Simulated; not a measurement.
## GaP (F-43m): the host for defect calculations

Before any defect goes in: GaP (F-43m) at rest, and how it screens a charge.

Main program and level: unnamed code; plane-wave PAW DFT, r2SCAN; relaxation of the host's cell and atoms; PAW set soft_1, in the first sound run; inputs show where later runs differ.

## (1) Set-up

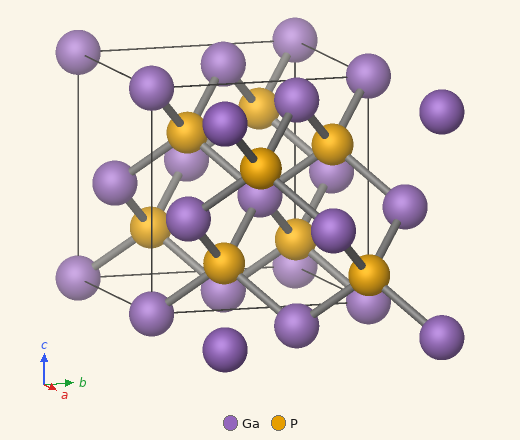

The cell as given, slightly off an axis (gallium purple, phosphorus orange). 2×1×1 cells are drawn. This picture shows the conventional cell, with its axes. Bonds to atoms that aren't drawn are left out. Some periodic images of atoms are drawn too.

## (2) Host cell relaxation

Lattice and positions are set free, within the symmetry that the program keeps.

File cell/input.yaml:

```yaml
crystal:
  lattice:
    - [0.0, 2.7258125, 2.7258125]
    - [2.7258125, 0.0, 2.7258125]
    - [2.7258125, 2.7258125, 0.0]
  atoms:
    - { symbol: Ga, position: [0.0, 0.0, 0.0] }
    - { symbol: P, position: [0.75, 0.75, 0.75] }
basis:
  ecutwfc: 500
  xc_grid: 2
hamiltonian:
  xc: r2scan
  pseudopotentials: { kind: paw, paw: { folder: soft_1 } }
kpoints:
  mp_grid: { grid: [9, 9, 9] }
scf:
  occupations: { method: fixed }
  max_iter: 100
relax:
  f_tol: 0.005
  max_steps: 60
  cell: {}
output:
  forces: true
  stress: true
checkpoint:
  write: "../cell.run"
  compress: false
  write_wavefunctions: false
  write_every: 100000
```

Launch:

```bash
$ dft run input.yaml --threads 32 --pin off --max-ram 84787MiB --backend cuda --events-out ev --progress --plain --runs-dir out --max-vram 78GiB
```

Numbers of over 12 decimals in the logs are rounded to 6 here.

What it wrote:

```text
[... repeated set-up lines and file paths are left out, and long positions are rounded to six places ...]
Engine: dft, aarch64-unknown-linux-gnu
Pseudopotentials: kind: paw
Pseudopotential: Ga, paw, valence charge 13, recommended cutoff 500 eV (meta_gga), soft_1/Ga.paw
Pseudopotential: P, paw, valence charge 5, recommended cutoff 500 eV (meta_gga), soft_1/P.paw
Functional definition: r2SCAN
  parameter k0 = 0.174
  parameter k1 = 0.065
  parameter a1 = 4.9479
  exchange = r2scan_x(k0 = k0, k1 = k1, a1 = a1)
  correlation = r2scan_c
device memory: the entry about to start is reckoned to put 1.1 GiB on a device that reports 172.7 GiB free (of which the cap on the GPU budget leaves the run 78.0 GiB)
GPU FFT provider: cuFFT
GPU libraries: cuBLAS 13.8.1, cuFFT 12.4.0, cuSOLVER 12.3.2
GPU matrix products: emulated (plane waves: as basis.precision tells), large ones in fixed point in workspaces of 1.00 GiB
Crystal: 2 atoms, lattice volume = 40.506 Å³
Basis set: ecut = 500 eV, 965 PW (Γ), exchange–correlation on 60×60×60 points (8 copies of the dense FFT grid, shifted against one another)
Bands: 13, of which v1, the nominal top of the filled ones, is band 9 counted from 1 (8 counted from 0)
Symmetry: 24 space group operations
Space group: F-43m (ITA 216), of the structure as read, at distance tolerance 3.4e-5 Å
k-points: 35 of 729 (time reversal used)
Non-local potential: Ga, projectors of the file, l = 0: 2, l = 1: 2, l = 2: 3, l = 3: 1
Non-local potential: P, projectors of the file, l = 0: 2, l = 1: 2, l = 2: 1
PAW form: soft (Blöchl's): semilocal exchange-correlation on the pseudo side does not see the compensation charge
PAW frozen core: Ga, regenerated for the run's functional (the file was generated under x = pbe(κ = 0.804, μ = 0.219515), c = pbe(β = 0.066725))
PAW frozen core: P, regenerated for the run's functional (the file was generated under x = pbe(κ = 0.804, μ = 0.219515), c = pbe(β = 0.066725))
PAW one-centre angular grid: Ga, 590 points (default); XC on 160 Gauss nodes
PAW one-centre angular grid: P, 302 points (default); XC on 160 Gauss nodes
Initial density: superposition of atomic densities (chi_scale 0.1, normalization cell, long waves kept (reshape's long-wave potential 0.00 eV rms))
Initial wavefunctions: pseudopotential atomic-orbital guess
GPU buffer pool allocated for 27000 grid points (all kernels)
GPU transforms: local potential and band sums: pruned to the plane-wave sphere, on 30×30×30
Functional: x = r2scan, c = r2scan; τ floored in thin density (d = 2e-4 eV/Å³)
SCF iter   1: F=—  HF=-4550.487017 eV  |Δ(HF+E_count)|=         —  Δρ=5.00e-2  dr2=6.68e-1  dr2_τ=1.70e-2  Hψ=2442
preconditioner: auto → none  [insulator: Δε(μ)=2.106 eV  Ē_g=16.230 eV  n_scr=14 (ndim 8)  ℏωp=24.8 eV  f_vac=0.000  ε∞_Penn≈3.3]
SCF iter   2: F=—  HF=-4550.468017 eV  |Δ(HF+E_count)|=   1.90e-2  Δρ=2.32e-2  dr2=1.07e-1  dr2_τ=8.48e-4  Hψ=844
SCF iter   3: F=—  HF=-4550.491845 eV  |Δ(HF+E_count)|=   2.38e-2  Δρ=5.32e-3  dr2=8.04e-3  dr2_τ=4.21e-4  Hψ=537
SCF iter   4: F=—  HF=-4550.491161 eV  |Δ(HF+E_count)|=   6.84e-4  Δρ=8.18e-4  dr2=1.40e-4  dr2_τ=1.82e-6  Hψ=659
SCF iter   5: F=—  HF=-4550.491098 eV  |Δ(HF+E_count)|=   6.26e-5  Δρ=1.88e-4  dr2=1.48e-5  dr2_τ=2.49e-7  Hψ=846
SCF iter   6: F=—  HF=-4550.491118 eV  |Δ(HF+E_count)|=   2.00e-5  Δρ=7.10e-5  dr2=2.52e-6  dr2_τ=1.21e-8  Hψ=763
SCF iter   7: F=-4550.491117 eV  HF=-4550.491117 eV  |Δ(HF+E_count)|=   8.38e-7  Δρ=1.23e-5  dr2=9.19e-8  dr2_τ=3.05e-10  Hψ=2129
SCF 1 converged in 7 iterations: F = -4550.491117 eV  dr2 = 9.19e-8
  greatest PAW one-centre occupation: 0.993 electrons in one spin orbital (limit 2), on the Ga atom at site 0 (counted from 0), in its partial waves of l = 2
relax step   1: F+E_penalty+E_count = -4550.49111727 eV  Δ(F+E_penalty+E_count) = +0.000e0 eV  max|allowed force component| = 1.295e-16 eV/Å  Δτ_max = 0.0000 Å  P = +0.006 GPa  Ω = 40.506 Å³  (7 SCF iters, dr2 threshold 1.00e-7 eV, accepted)
Initial density: handed on by an earlier stage of this run
Initial wavefunctions: pseudopotential atomic-orbital guess (no wavefunctions were taken with the density)
iter 1 solved again at ethr=1.41e-6 eV; its pass at ethr=3.10e-3 eV (dr2=2.55e-4 eV) is discarded
SCF iter   1: F=—  HF=-4550.491092 eV  |Δ(HF+E_count)|=         —  Δρ=1.19e-5  dr2=7.43e-8  dr2_τ=3.16e-10  Hψ=3638
eigensolver tolerance schedule: the retry pair's looser diagonalisation over-reported the residual by 3426.52 of it (diagonalisation noise at an unbounded share of the residual, at the tolerance the schedule requests for it); [...]
SCF iter   2: F=—  HF=-4550.491117 eV  |Δ(HF+E_count)|=   2.52e-5  Δρ=8.08e-6  dr2=9.52e-9  dr2_τ=3.52e-10  Hψ=1081
SCF iter   3: F=—  HF=-4550.491117 eV  |Δ(HF+E_count)|=  5.09e-11  Δρ=3.35e-6  dr2=1.77e-9  dr2_τ=4.58e-11  Hψ=649
SCF iter   4: F=—  HF=-4550.491117 eV  |Δ(HF+E_count)|=   2.26e-9  Δρ=1.16e-6  dr2=2.18e-10  dr2_τ=2.80e-12  Hψ=774
SCF iter   5: F=-4550.491117 eV  HF=-4550.491117 eV  |Δ(HF+E_count)|=  8.73e-11  Δρ=1.70e-7  dr2=4.49e-12  dr2_τ=9.94e-14  Hψ=3588
SCF 2 converged in 5 iterations: F = -4550.491117 eV  dr2 = 4.49e-12
relax step   2: F+E_penalty+E_count = -4550.49111736 eV  Δ(F+E_penalty+E_count) = -8.316e-8 eV  max|allowed force component| = 1.295e-16 eV/Å  Δτ_max = 0.0000 Å  P = +0.006 GPa  Ω = 40.506 Å³  stress off target by 6.22e-3 GPa  SCF on the basis re-selected at this cell (its energy is not comparable with the rows above)  (5 SCF iters)
basis re-selected at this cell: Δ(F+E_penalty+E_count) = -8.316e-8 eV, ΔP = +0.000 GPa vs the last step (what re-selecting the basis moved, of the pressure what is left beyond the Pulay correction that the steps carried, after the strain that the cell walked [...]
SCF converged after 5 iterations
Free energy (F): -4550.491117 eV
Harris-Foulkes:  -4550.491117 eV  (|F-HF|=1.82e-12)
Internal energy: -4550.491117 eV  (E = F + TS)
E sigma→0 (E₀):  -4550.491117 eV
Fermi energy:    6.875439 eV
--- Per-component energies (eV) ---
  E_band       = -67.879847
  E_kinetic    = 180.066707
  E_local      = -1678.140361  (includes V_loc(G=0)·N_el)
  E_nonlocal   = -59.009173
  E_hartree    = 1018.548268
  E_xc         = -125.718703
  E_vxc        = -123.117283  (∫ρ·V_xc dr)
  E_paw        = -2573.119914  (= ΣΔE_a)
  E_vpaw       = -430.670609  (= ΣTr[D̂ρ^β])
  E_aug_tail   = 0.000030  (compensation charges beyond the density's cutoff)
  E_vtau       = 5.894370  (kinetic-family band-sum trace: ∫τ·v_τ [+ j·A + Jᵃ·Aᵃ] dr)
  E_ewald      = -1312.374066
  E_core_change = -0.743908  (= ΣΔE_core)
  E_smearing   = -0.000000  (= −TS)
  E_closure    = -0.000000  (closes the sum)
  Σ components = -4550.491117   (vs F -4550.491117, Δ=0.00e0)
--- Forces (eV/Å), atoms counted from 1 ---
  atom   1  Ga     0.00000000    -0.00000000    -0.00000000
  atom   2  P      0.00000000     0.00000000     0.00000000
  max |Σ_I F_I| component: 3.33e-16 eV/Å
--- Stress (GPa, compression-positive) ---
        0.006220       0.000000      -0.000000
        0.000000       0.006220       0.000000
       -0.000000       0.000000       0.006220
  P = ⅓ Tr σ = 0.0062 GPa (0.062 kbar)
--- Band table (eV; the first three rows and the last of 35) ---
  k-point 0: bands = ["-8.0976", "-8.0976", "-8.0976", "-7.9858", [... 5 left out ...] "9.2367", "11.0498", "11.0498", "11.0498"]
  k-point 1: bands = ["-8.1109", "-8.0936", "-8.0936", "-7.9859", [... 5 left out ...] "9.7575", "11.3487", "11.3487", "11.5605"]
  [... further k-points left out ...]
--- Relaxed structure (1 steps of the walk, 1 accepted, 1 SCFs on fresh bases) ---
  F+E_penalty+E_count = -4550.49111736 eV   max|allowed force component| = 1.295e-16 eV/Å   (the final SCF, on the basis selected at the relaxed cell)
  cell:  # Å, volume = 40.5059 Å³
    - [0.0, 2.7258125, 2.7258125]
    - [2.7258125, 0.0, 2.7258125]
    - [2.7258125, 2.7258125, 0.0]
  atoms:
    - { symbol: Ga, position: [0.0, 0.0, 0.0] }
    - { symbol: P, position: [0.75, 0.75, 0.75] }
```

It took 1.6 s on 1 × NVIDIA GB200 with 32 threads of Arm Neoverse V2, shared host; peak memory 1 GiB.

Little changed from the start: no atom moved by 0.005 Å and no cell edge by 0.1 %.

Numbers from this step:

```
pressure : 0.006220 GPa
```

## (3) Dielectric tensors of the host

The response to a uniform electric field gives the electronic dielectric tensor.

This step: plane-wave PAW DFPT, PBEsol; dielectric tensors, Born charges and zone-centre modes of the host; PAW set soft_1.

File eps/input.yaml:

```yaml
crystal:
  lattice:
    - [0.0, 2.7258125, 2.7258125]
    - [2.7258125, 0.0, 2.7258125]
    - [2.7258125, 2.7258125, 0.0]
  atoms:
    - { symbol: Ga, position: [0.0, 0.0, 0.0] }
    - { symbol: P, position: [0.75, 0.75, 0.75] }
basis:
  ecutwfc: 420
hamiltonian:
  xc: pbesol
  pseudopotentials: { kind: paw, paw: { folder: soft_1 }, xc_functional: pbe }
kpoints:
  mp_grid: { grid: [8, 8, 8] }
scf:
  occupations: { method: fixed }
  max_iter: 100
phonons:
  method: dfpt
  dielectric: true
  rigid_motions: translations
```

What it wrote:

```text
[...]
GPU FFT provider: cuFFT
GPU libraries: cuBLAS 13.8.1, cuFFT 12.4.0, cuSOLVER 12.3.2
[...]
Crystal: 2 atoms, lattice volume = 40.506 Å³
Basis set: ecut = 420 eV, 749 PW (Γ), exchange–correlation on 54×54×54 points (8 copies of the dense FFT grid, shifted against one another)
Bands: 13, of which v1, the nominal top of the filled ones, is band 9 counted from 1 (8 counted from 0)
Symmetry: 24 space group operations
k-points: 95 of 512 (irreducible under 4 space group operations, time reversal used)
[...]
GPU buffer pool allocated for 19683 grid points (all kernels)
[...]
SCF iter   1: F=—  HF=-4484.212438 eV  |Δ(HF+E_count)|=         —  Δρ=4.46e-2  dr2=6.19e-1  Hψ=6684
[...]
SCF iter   8: F=-4484.058270 eV  HF=-4484.058270 eV  |Δ(HF+E_count)|=   2.79e-9  Δρ=2.56e-7  dr2=1.70e-11  Hψ=11144
SCF 1 converged in 8 iterations: F = -4484.058270 eV  dr2 = 1.70e-11
[...]
the response reads at least the filled bands of the reference SCF and the lowest empty band at each k-point, and that SCF's band table does not vouch for those bands. The notice of the band table in this run's record says why
DFPT response loops at Γ: preconditioner auto → none (the input reference at scf.mixing.eps_inf says where Resta's filter doesn't serve); β = 0.50; Broyden in place of MSR1
── the response to a field inside a basis, on 10×10×10 k-points: an SCF that follows is theirs, and a resumed run solves both again ──
Bands: 10, of which v1, the nominal top of the filled ones, is band 9 counted from 1 (8 counted from 0)
k-points: 110
[...]
Eigensolver: Dense (110 Hₖ)
SCF iter   1: F=—  HF=-4484.060196 eV  |Δ(HF+E_count)|=         —  Δρ=1.60e-4  dr2=9.31e-6
[...]
SCF iter   4: F=-4484.060193 eV  HF=-4484.060193 eV  |Δ(HF+E_count)|=   6.38e-8  Δρ=7.84e-6  dr2=2.19e-8
SCF 1 converged in 4 iterations: F = -4484.060193 eV  dr2 = 2.19e-8
[...]
WARN: field response: ε∞ stands inside a basis, on 10×10×10 points; [...]
SCF converged after 8 iterations
Free energy (F): -4484.058270 eV
[...]
Internal energy: -4484.058270 eV  (E = F + TS)
E sigma→0 (E₀):  -4484.058270 eV
Fermi energy:    6.973867 eV
[...]
--- Band table (eV; the first three rows and the last of 95) ---
[...]
[... further k-points left out ...]
--- Phonons (Γ-DFPT): 2 representative perturbations + reference, on 95 of 512 k-points (Σ response iterations 12) ---
  k mesh reduced under 4 symmetry operations, with k and −k counted as one. Each operation leaves every solved perturbation unchanged. A smaller set is not considered because the run solves the response to a homogeneous field
  ASR residual: 2.452e-4 → 0.000e0 eV/Å²; symmetrization residual: 9.352e-7 eV/Å²
  ASR residual per site (eV/Å²): 2.45e-4 9.22e-5
  Γ frequencies (cm⁻¹): 0.00 0.00 0.00 354.06 354.06 354.06
  ε∞ (high-frequency dielectric tensor):
       10.681431     0.000000    -0.000000
        0.000000    10.681431     0.000000
       -0.000000     0.000000    10.681431
  ε⁰ (static dielectric tensor: ions relaxed, cell fixed):
       12.715333     0.000000     0.000000
        0.000000    12.715333     0.000000
        0.000000     0.000000    12.715333
  ε⁰ − ε∞ (ionic part):
        2.033902    -0.000000     0.000000
       -0.000000     2.033902    -0.000000
        0.000000    -0.000000     2.033902
  softest optical mode at Γ: 354.06 cm⁻¹; the repairs (sum rule, projections) moved no ω² at Γ by more than (1.00 cm⁻¹)²
  Born effective charges Z* (e; rows j = field, columns β = displacement):
    site 0:
         2.12159   -0.00000    0.00000
         0.00000    2.12159    0.00000
         0.00000    0.00000    2.12159
    site 1:
        -2.12159    0.00000   -0.00000
        -0.00000   -2.12159   -0.00000
        -0.00000   -0.00000   -2.12159
  Z* charge neutrality: 1.565e-4 e pre-enforcement
  solved inside a basis spanned on kpoints, on 10×10×10 k-points transformed towards the longest dipole: ε∞ is read to err by 2.9e-2, Z* by 1.4e-2 e (field_mesh: kpoints solves on kpoints); Z* is corrected for what the basis lacks
  optical modes at Γ without the LO–TO term, one row a degenerate level:
      ω (cm⁻¹)  modes    IR ((D/Å)²/amu)
        354.06      3            14.5262
  optical modes at Γ + LO–TO along q̂ = [1.0000, 0.0000, 0.0000]:
      ω (cm⁻¹)  modes    IR ((D/Å)²/amu)
        354.06      2             9.6842
        386.30      1             4.8421
  optical modes at Γ + LO–TO along q̂ = [0.0000, 1.0000, 0.0000]:
      ω (cm⁻¹)  modes    IR ((D/Å)²/amu)
        354.06      2             9.6842
        386.30      1             4.8421
  optical modes at Γ + LO–TO along q̂ = [0.0000, 0.0000, 1.0000]:
      ω (cm⁻¹)  modes    IR ((D/Å)²/amu)
        354.06      2             9.6842
        386.30      1             4.8421
```

The job ended after 6 s (1 × NVIDIA GB200 with 32 threads; peak memory 1.4 GiB; 56 s of CPU time).

In the SCF lines HF is the Harris–Foulkes energy and dr2 the Hartree energy of the density residual, in eV; the loop may stop once dr2 is under the threshold and the program's other checks hold. Hψ counts applications of the Hamiltonian.

Electronic dielectric tensor:

```
10.68  0.00  0.00
 0.00 10.68  0.00
 0.00  0.00 10.68
```

Static dielectric tensor:

```
12.72  0.00  0.00
 0.00 12.72  0.00
 0.00  0.00 12.72
```

The electronic dielectric tensor is isotropic, 10.68. The static dielectric tensor is isotropic, 12.72.

## (4) Host on a dense mesh

This step: plane-wave PAW DFT, r2SCAN; single point of the defect-free host, a test of the k-point sampling; PAW set soft_1.

File dense/input.yaml:

```yaml
crystal:
  lattice:
    - [0.0, 2.7258125, 2.7258125]
    - [2.7258125, 0.0, 2.7258125]
    - [2.7258125, 2.7258125, 0.0]
  atoms:
    - { symbol: Ga, position: [0.0, 0.0, 0.0] }
    - { symbol: P, position: [0.75, 0.75, 0.75] }
basis:
  ecutwfc: 500
  xc_grid: 2
hamiltonian:
  xc: r2scan
  pseudopotentials: { kind: paw, paw: { folder: soft_1 } }
kpoints:
  mp_grid: { grid: [9, 9, 9] }
scf:
  occupations: { method: fermi_dirac, width: 0.01 }
  max_iter: 100
  lower_state_search: "off"
checkpoint:
  write: "../dense.run"
  compress: false
  write_wavefunctions: false
  write_every: 100000
```

What it wrote:

```text
[...]
GPU FFT provider: cuFFT
GPU libraries: cuBLAS 13.8.1, cuFFT 12.4.0, cuSOLVER 12.3.2
[...]
Crystal: 2 atoms, lattice volume = 40.506 Å³
Basis set: ecut = 500 eV, 965 PW (Γ), exchange–correlation on 60×60×60 points (8 copies of the dense FFT grid, shifted against one another)
Bands: 13, of which v1, the nominal top of the filled ones, is band 9 counted from 1 (8 counted from 0)
Symmetry: 24 space group operations
[...]
k-points: 35 of 729 (time reversal used)
[...]
GPU buffer pool allocated for 27000 grid points (all kernels)
[...]
SCF iter   1: F=-4550.404312 eV  HF=-4550.486929 eV  |Δ(HF+E_count)|=         —  Δρ=5.00e-2  dr2=6.68e-1  dr2_τ=1.70e-2  Hψ=3359
[...]
SCF iter   8: F=-4550.491117 eV  HF=-4550.491117 eV  |Δ(HF+E_count)|=   4.21e-8  Δρ=1.35e-6  dr2=1.19e-9  dr2_τ=5.69e-12  Hψ=1060
SCF 1 converged in 8 iterations: F = -4550.491117 eV  dr2 = 1.19e-9
[...]
SCF converged after 8 iterations
Free energy (F): -4550.491117 eV
[...]
Internal energy: -4550.491117 eV  (E = F + TS)
E sigma→0 (E₀):  -4550.491117 eV
Fermi energy:    7.798732 eV
[...]
```

Run time: 1 s. Hardware: 1 × NVIDIA GB200 with 32 threads; peak memory 0.97 GiB; 2.1 s of CPU time.

(Continued in part 2 of 2.)

[Logs are printed without paths, hosts, clocks, repeated set-up lines and the standing remarks that a program may print on its own settings, such as how far it seeks lower states.]

[Hosts, paths, dates, database ids (printed as entryN), source tags and the programs' standing remarks are cut or masked in the printed files.]

[Runs of the host that timed out are not shown.]

[For some hosts the program warned that the k-mesh of the response run may be too coarse for force constants and the static dielectric constant; such warnings are not always shown.]
